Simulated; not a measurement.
# LiCl: electron bands

LiCl (space group P6₃mc, No. 186), with a = 3.799 Å and c = 6.038 Å. The plot shows bands calculated with the LDA functional (a plane-wave cutoff of 420 eV and 9 × 9 × 4 k-points). Dots are the computed points. Zero is the top of the valence band.

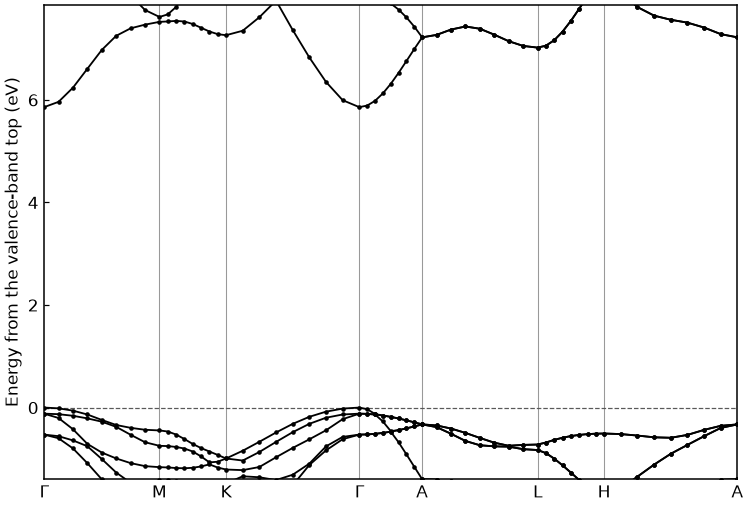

Both band edges lie at Γ on this path. The smallest gap on the path, 5.86 eV, is a vertical one to within 0.01 eV. LDA as a rule gives too small a gap, so the measured one is probably larger. LiCl normally takes another structure (Fm3̄m).

Measured cost of the runs behind these results (LDA, LiCl, 4 atoms, k-mesh 9×9×4, cutoff 420 eV), all on 2 threads of Intel Xeon Platinum 8259CL at 2.50GHz (Skylake/Cascade Lake), shared host:

| run | dense mesh | wall time |
| --- | --- | --- |
| cell relaxation | – | 6.8 s |
| SCF, dense-mesh levels and bands, from a saved state | 18×18×10 | 11 s |
